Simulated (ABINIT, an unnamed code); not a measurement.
## Quasiparticle gap of PbI2 (P-3m1) in ABINIT

Wanted: ground state, empty states, screening and self-energy for PbI2 (P-3m1).

Program: ABINIT 10.8.3. Level of theory: PBE and many-body steps on it, plane waves. Results are calculated unless marked as measured.

**1. The structure**

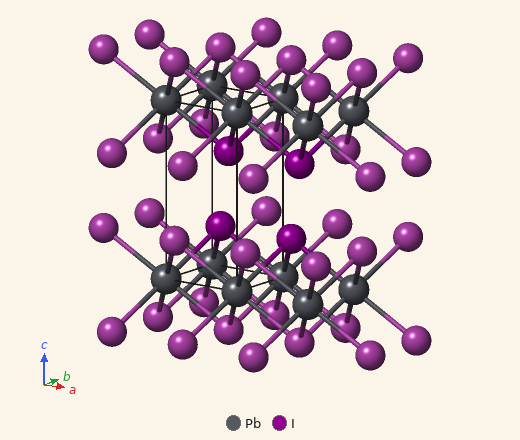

The cell as given, slightly off an axis (lead dark grey, iodine purple). 2×1×1 cells are drawn. Some periodic images of atoms are drawn too.

The cell and positions come from the Crystallography Open Database and are kept as given unless a step says otherwise. Spin-orbit coupling is left out unless a step names it.

**2. Ground state**

This step: ABINIT 10.8.3; DFT, PBE, plane waves, norm-conserving pseudopotentials.

The ground-state density comes first.

The input, run.abi:

```
acell 3*1.0 Angstrom
rprim 
  4.554999999978 0.000000000005 0.000000000000
  -2.277499999993 3.944745714217 0.000000000000
  0.000000000000 0.000000000000 6.977000000000
ntypat 2
znucl 82 53
natom 3
typat 1 2 2
xred 
  0.000000000000 0.000000000000 0.000000000000
  0.333333333333 0.666666666667 0.265000000000
  0.666666666667 0.333333333333 0.735000000000
pp_dirpath "pseudos"
pseudos "Pb.upf, I.upf"
ecut 34
ngkpt 3 3 4
nshiftk 1
shiftk 0 0 0
kptopt 1
chksymbreak 0
nband 41
occopt 1
tolvrs 1e-08
nstep 60
prtwf 0
optforces 0
optstress 0
indata_prefix "in"
outdata_prefix "out"
tmpdata_prefix "tmp"
```

Run with:

```
OMP_NUM_THREADS=1 mpirun -n 10 abinit run.abi > log
```

Numbers of over 12 decimals in the logs are rounded to 6 here.

The log of the run:

```text
.Version 10.8.3 of ABINIT. v10.8.2 released Aug 2026.

 Symmetries : space group P-3 m 1 (#164); Bravais hP (primitive hexag.)
================================================================================
 Values of the parameters that define the memory need of the present run
     intxc =       0    ionmov =       0      iscf =       7    lmnmax =       8
     lnmax =       8     mgfft =      72  mpssoang =       4    mqgrid =    3461
     natom =       3  nloc_mem =       1    nspden =       1   nspinor =       1
    nsppol =       1      nsym =      12    n1xccc =    2501    ntypat =       2
    occopt =       1   xclevel =       2
-    mband =          41        mffmem =           1         mkmem =           1
       mpw =        8022          nfft =      165888          nkpt =          10
================================================================================
  Rough estimation (10% accuracy) of disk space for files :
================================================================================

--------------------------------------------------------------------------------
------------- Echo of variables that govern the present computation ------------
--------------------------------------------------------------------------------
 -outvars: echo values of preprocessed input variables --------
            acell      1.8897261259E+00  1.8897261259E+00  1.8897261259E+00 Bohr

      chksymbreak           0
             ecut      3.40000000E+01 Hartree
-          fftalg         312

              ixc     -101130
              kpt      0.00000000E+00  0.00000000E+00  0.00000000E+00
                       3.33333333E-01  0.00000000E+00  0.00000000E+00
                       3.33333333E-01  3.33333333E-01  0.00000000E+00
                       0.00000000E+00  0.00000000E+00  2.50000000E-01
                       3.33333333E-01  0.00000000E+00  2.50000000E-01
                      -3.33333333E-01  0.00000000E+00  2.50000000E-01
                       3.33333333E-01  3.33333333E-01  2.50000000E-01
                       0.00000000E+00  0.00000000E+00  5.00000000E-01
                       3.33333333E-01  0.00000000E+00  5.00000000E-01
                       3.33333333E-01  3.33333333E-01  5.00000000E-01
         kptrlatt        3    0    0      0    3    0      0    0    4
          kptrlen      2.58231075E+01
P           mkmem           1
            natom           3
            nband          41
            ngfft          48      48      72
             nkpt          10
            nstep          60
             nsym          12
           ntypat           2
              occ      2.000000  2.000000  2.000000  2.000000  2.000000  2.000000
                       2.000000  2.000000  2.000000  2.000000  2.000000  2.000000
                       2.000000  2.000000  2.000000  2.000000  2.000000  2.000000
                       2.000000  2.000000  2.000000  2.000000  2.000000  2.000000
                       2.000000  2.000000  2.000000  2.000000  2.000000  2.000000
                       2.000000  2.000000  2.000000  2.000000  2.000000  2.000000
                       0.000000  0.000000  0.000000  0.000000  0.000000
        optforces           0
        optstress           0
            prtwf           0
            rprim      4.5550000000E+00  5.0000000000E-12  0.0000000000E+00
                      -2.2775000000E+00  3.9447457142E+00  0.0000000000E+00
[...]
spgroup         164

           tolvrs      1.00000000E-08

             xred      0.0000000000E+00  0.0000000000E+00  0.0000000000E+00
[...]
znucl       82.00000   53.00000

================================================================================

 chkinp: Checking input parameters for consistency.

================================================================================
== DATASET  1 ==================================================================
-   mpi_nproc: 10, omp_nthreads: 1 (-1 if OMP is not activated)

--- !DatasetInfo
iteration_state: {dtset: 1, }
dimensions: {natom: 3, nkpt: 10, mband: 41, nsppol: 1, nspinor: 1, nspden: 1, mpw: 8022, }
cutoff_energies: {ecut:  34.0, pawecutdg:  -1.0, }
electrons: {nelect:   7.20000000E+01, charge:   0.00000000E+00, occopt:   1.00000000E+00, tsmear:   1.00000000E-02, }

 Real(R)+Recip(G) space primitive vectors, cartesian coordinates (Bohr,Bohr^-1):
 R(1)=  8.6077025  0.0000000  0.0000000  G(1)=  0.1161750  0.0670737  0.0000000
 R(2)= -4.3038513  7.4544890  0.0000000  G(2)=  0.0000000  0.1341474  0.0000000
 R(3)=  0.0000000  0.0000000 13.1846192  G(3)=  0.0000000  0.0000000  0.0758460
 Unit cell volume ucvol=  8.4600459E+02 bohr^3
 Angles (23,13,12)=  9.00000000E+01  9.00000000E+01  1.20000000E+02 degrees

 getcut: wavevector=  0.0000  0.0000  0.0000  ngfft=  48  48  72
         ecut(hartree)=     34.000   => boxcut(ratio)=   2.08046

--- Pseudopotential description ------------------------------------------------
- Pb Generated using ONCVPSP code by D. R. Hamann
- 82.00000  22.00000  220131                  znucl, zion, pspdat
12 -101130 3 -1 1692                          pspcod,pspxc,lmax,lloc,mmax
     nproj     2     2     2     1
  pspatm : epsatm=   27.21822286
         --- l  ekb(1:nproj) -->
[...]
3    9.337611
 pspatm: atomic psp has been read  and splines computed

- I Generated using ONCVPSP code by D. R. Hamann
- 53.00000  25.00000  220131                  znucl, zion, pspdat
12 -101130 3 -1 1188                          pspcod,pspxc,lmax,lloc,mmax
     nproj     2     2     2     2
  pspatm : epsatm=   25.72445091
         --- l  ekb(1:nproj) -->
[...]
pspatm: atomic psp has been read  and splines computed

   5.66403298E+03                                ecore*ucvol(ha*bohr**3)
--------------------------------------------------------------------------------

_setup2: Arith. and geom. avg. npw (full set) are    8005.694    8005.687

================================================================================

--- !BeginCycle
iteration_state: {dtset: 1, }
solver: {iscf: 7, nstep: 60, nline: 4, wfoptalg: 0, }
tolerances: {tolvrs: 1.00E-08, }

     iter   Etot(hartree)      deltaE(h)  residm     vres2
 ETOT  1  -833.17011746263    -8.332E+02 9.715E-01 4.782E+02
 ETOT  2  -834.89802061943    -1.728E+00 4.525E-03 2.300E+01
 ETOT  3  -834.90237222769    -4.352E-03 1.840E-03 3.465E+00
 ETOT  4  -834.90314390228    -7.717E-04 2.371E-04 5.054E-01
 ETOT  5  -834.90319980005    -5.590E-05 1.903E-04 4.996E-02
 ETOT  6  -834.90320131218    -1.512E-06 4.015E-05 8.864E-03
 ETOT  7  -834.90320160464    -2.925E-07 4.655E-05 1.536E-03
 ETOT  8  -834.90320167308    -6.844E-08 9.349E-06 1.570E-04
 ETOT  9  -834.90320168012    -7.038E-09 1.202E-05 1.379E-05
 ETOT 10  -834.90320168057    -4.574E-10 2.304E-06 1.395E-07
 ETOT 11  -834.90320168056     1.944E-11 3.107E-06 2.844E-09

 At SCF step   11       vres2   =  2.84E-09 < tolvrs=  1.00E-08 =>converged.

--- !ResultsGS
iteration_state: {dtset: 1, }
comment   : Summary of ground state results
lattice_vectors:
- [  8.6077025,   0.0000000,   0.0000000, ]
- [ -4.3038513,   7.4544890,   0.0000000, ]
- [  0.0000000,   0.0000000,  13.1846192, ]
lattice_lengths: [   8.60770,    8.60770,   13.18462, ]
lattice_angles: [ 90.000,  90.000, 120.000, ] # degrees, (23, 13, 12)
lattice_volume:   8.4600459E+02
convergence: {deltae:  1.944E-11, res2:  2.844E-09, residm:  3.107E-06, diffor:  0.000E+00, }
etotal    :  -8.34903202E+02
entropy   :   0.00000000E+00
fermie    :   1.45742009E-01
cartesian_stress_tensor: null
pressure_GPa: null
xred      :
- [  0.0000E+00,   0.0000E+00,   0.0000E+00, Pb]
- [  3.3333E-01,   6.6667E-01,   2.6500E-01,  I]
- [  6.6667E-01,   3.3333E-01,   7.3500E-01,  I]
cartesian_forces: null
force_length_stats: {min: null, max: null, mean: null, }

 Integrated electronic density in atomic spheres:
 ------------------------------------------------
 Atom  Sphere_radius  Integrated_density
[...]
2        2.00000         20.72757426
    3        2.00000         20.72757426
================================================================================

 ----iterations are completed or convergence reached----

 Mean square residual over all n,k,spin=   96.952E-10; max=  31.074E-07
 reduced coordinates (array xred) for    3 atoms
       0.000000000000      0.000000000000      0.000000000000
       0.333333333333      0.666666666667      0.265000000000
       0.666666666667      0.333333333333      0.735000000000
 rms dE/dt=  0.0000E+00; max dE/dt=  0.0000E+00; dE/dt below (all hartree)
    1       0.000000000000      0.000000000000      0.000000000000
    2       0.000000000000      0.000000000000      0.000000000000
    3       0.000000000000      0.000000000000      0.000000000000

 cartesian coordinates (angstrom) at end:
    1      0.000000     0.000000     0.000000
    2     -2.67e-12     2.629830     1.848905
    3      2.277500     1.314915     5.128095
 length scales=  1.889726125908  1.889726125908  1.889726125908 bohr
              =  1.000000000000  1.000000000000  1.000000000000 angstroms
 prteigrs : about to open file out_EIG
 Fermi (or HOMO) energy (hartree) =   0.14574   Average Vxc (hartree)=  -0.31566
 Eigenvalues (hartree) for nkpt=  10  k points:
 kpt#   1, nband= 41, wtk=  0.02778, kpt=  0.0000  0.0000  0.0000 (reduced coord)
  -6.29121   -6.29118   -4.96336   -4.33295   -4.33292   -4.33264   -4.33264   -4.33261
  -4.33261   -2.82076   -2.82052   -2.82052   -1.46207   -1.46197   -1.46197   -1.46084
  -1.46084   -1.46049   -1.46049   -1.45981   -1.45926   -1.45926   -0.44671   -0.44671
  -0.44633   -0.44594   -0.44594   -0.30387   -0.27665   -0.10757    0.10345    0.10829
   0.10829    0.11160    0.11160    0.11956    0.23685    0.26997    0.26997    0.38184
   0.42296
 prteigrs : prtvol=0 or 1, do not print more k-points.

--- !EnergyTerms
iteration_state     : {dtset: 1, }
comment             : Components of total free energy in Hartree
kinetic             :  2.68706956003783E+02
hartree             :  3.12403015620966E+02
xc                  : -1.13202460945239E+02
Ewald energy        : -3.64183929011416E+02
psp_core            :  6.69503811814990E+00
local_psp           : -9.46641846907079E+02
non_local_psp       :  1.32002544027966E+00
total_energy        : -8.34903201680555E+02
total_energy_eV     : -2.27188734989358E+04
band_energy         : -1.37958410183035E+02

== END DATASET(S) ==============================================================
================================================================================

 -outvars: echo values of variables after computation  --------
           etotal     -8.3490320168E+02
            nband          41
             nkpt          10
          spgroup         164
 [... the other variables as echoed above ...]

 Calculation completed.
```

It took 18 s on 10 MPI ranks of Arm Neoverse V2, shared host; peak memory 1.1 GiB; 3 min of CPU time.

This step gave:

```
total energy               : -22718.8735 eV
gap                        : 2.234 eV
k of the valence top       : 0, 0, 0.5
k of the conduction bottom : 0, 0, 0.5
least direct gap           : 2.234 eV
```

The gap is direct, at (0.000, 0.000, 0.500).

(Continued in part 2 of 3.)

[Paths, hosts, dates, memory and timing lines, banners, echoed tables and standing remarks are left out of the program output.]

[Logs are printed without paths, hosts, clocks, repeated set-up lines and the standing remarks that a program may print on its own settings, such as how far it seeks lower states.]

[Runs of the session that timed out or met a known fault of the program may be left out.]

[Hosts, paths, dates, database ids (printed as entryN), source tags and the programs' standing remarks are cut or masked in the printed files.]

[G0W0 gaps are taken among the corrected bands and points alone; a level outside them can change the order at an edge.]

[Where the unnamed code stands beside ABINIT at settings called matched, ABINIT's density can come from a denser mesh and the files from another edition; pairs whose starting gaps differed by over 0.03 eV were left out, so agreement reads better than it is.]
